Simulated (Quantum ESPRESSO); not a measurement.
AgClO4 (I-42m), O K edge of atom 3, with 1 Cl at 1.44 Å (terminal, site symmetry m). Method: Quantum ESPRESSO XSpectra, PBEsol, full core hole (charged cell), 12-atom cell with 5.0 Å between holes, 5×5×4 k points, dipole transitions, Lorentzian half width 0.3 eV up to 4 eV, rising linearly to 2.5 eV at 25 eV (counted from xe0, 0.9 eV below the zero used here).

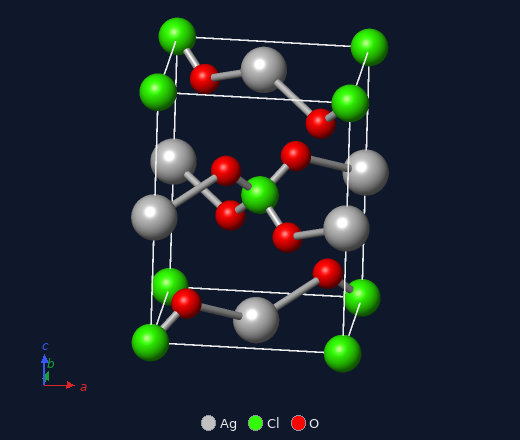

The structure (silver light grey, chlorine green, oxygen red). Bonds to atoms that aren't drawn are left out. Some periodic images of atoms are drawn too.

```
CELL_PARAMETERS angstrom
-2.48800 2.48800 3.37300
2.48800 -2.48800 3.37300
2.48800 2.48800 -3.37300
ATOMIC_POSITIONS crystal
Ag 0.50000 0.50000 0.00000
Cl 0.00000 0.00000 0.00000
O 0.03940 0.70880 0.00000
O 0.96060 0.96060 0.66940
O 0.70880 0.03940 0.00000
O 0.29120 0.29120 0.33060
```

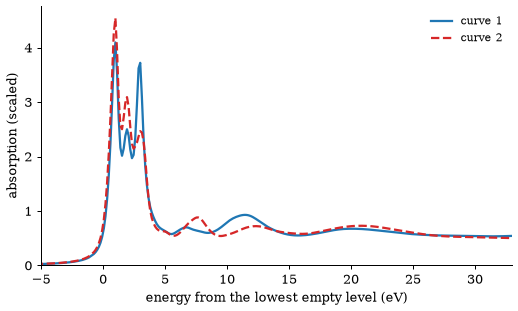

Energy from the lowest empty level; a common scale on which the isotropic spectrum has a mean of 1 over the first 20 eV.

Question: The curves are for the electric vector along different Cartesian axes of the cell as given, averaged over the symmetry-equivalent atoms. Which is which?

Curve 1: along x (⊥ c) (the other in-plane axis gives the same curve within 3 %), main maxima 1.0 eV (4.10), 1.9 eV (2.50) and 3.0 eV (3.72). Curve 2: along z (c), main maxima 1.0 eV (4.54), 1.9 eV (3.09) and 3.0 eV (2.47). A K edge sees empty p states on the absorber. Each direction probes the empty orbitals that point along it. The holes are only 5.0 Å apart, so the shape is probably not converged with cell size; no larger cell was run here. The structure is a published determination, not relaxed.

Wall times in the study that this comes from, which may hold more runs than are used here (PBEsol, AgClO4), on shared hosts:

| program | run | atoms | k-mesh | cutoff | core hole | hardware | runs | wall time |
| --- | --- | --- | --- | --- | --- | --- | --- | --- |
| Quantum ESPRESSO's pw.x | SCF | 6 | 8×8×8 | 50 Ry | – | 4 MPI ranks of Arm Neoverse V2 | 1 | 1.8 min |
| Quantum ESPRESSO's xspectra.x | absorption spectrum | 6 | 6×6×6 | 50 Ry | – | 4 MPI ranks of Arm Neoverse V2 | 1 | 1.9 min |
| Quantum ESPRESSO's xspectra.x | a stored spectrum broadened anew | 6 | 6×6×6 | 50 Ry | – | 1 thread of Arm Neoverse V2 | 1 | 5.5 s |
| Quantum ESPRESSO's pw.x | SCF | 12 | 4×4×3 | 50 Ry | – | 4 MPI ranks of Arm Neoverse V2 | 1 | 59 s |
| Quantum ESPRESSO's ld1.x | pseudopotential | 12 | – | – | FCH | 1 thread of Arm Neoverse V2 | 1 | 0.6 s |
| Quantum ESPRESSO's pw.x | SCF | 12 | 4×4×3 | 50 Ry | FCH | 4 MPI ranks of Arm Neoverse V2 | 1 | 68 s |
| Quantum ESPRESSO's xspectra.x | absorption spectrum | 12 | 5×5×4 | 50 Ry | FCH | 4 MPI ranks of Arm Neoverse V2 | 1 | 2 min |
| Quantum ESPRESSO's xspectra.x | a stored spectrum broadened anew | 12 | 5×5×4 | 50 Ry | FCH | 1 thread of Arm Neoverse V2 | 1 | 3 s |
| Quantum ESPRESSO's xspectra.x | absorption spectrum (altered settings) | 12 | 5×5×4 | 50 Ry | FCH | 4 MPI ranks of Arm Neoverse V2 | 2 | 82 s to 2 min each |
| Quantum ESPRESSO's pw.x | SCF | 6 | 5×5×5 | 50 Ry | – | 4 MPI ranks of Arm Neoverse V2 | 1 | 20 s |
| Quantum ESPRESSO's pw.x | SCF | 6 | 5×5×5 | 50 Ry | FCH | 4 MPI ranks of Arm Neoverse V2 | 1 | 31 s |
| Quantum ESPRESSO's xspectra.x | absorption spectrum | 6 | 6×6×6 | 50 Ry | FCH | 4 MPI ranks of Arm Neoverse V2 | 1 | 1.7 min |

Each time is that of one step. Some steps read the files of earlier runs, which need not all be listed here.

[Banner, clock and machine lines of the logs are left out without a mark of their own.]

[Logs are printed without paths, hosts, clocks, repeated set-up lines and the standing remarks that a program may print on its own settings, such as how far it seeks lower states.]

[Hosts, paths, dates, database ids (printed as entryN), source tags and the programs' standing remarks are cut or masked in the printed files.]

[Lists of maxima count a maximum above −3 eV only where it reaches 4 % of the highest in the window and stands out from its surroundings by 2 % of it (1.5 % where it reaches 55 %); shoulders and weaker maxima are passed over, and of the rest the first, up to two pre-edge ones and the few strongest are named.]

[This study's Quantum ESPRESSO runs used version 7.5.]
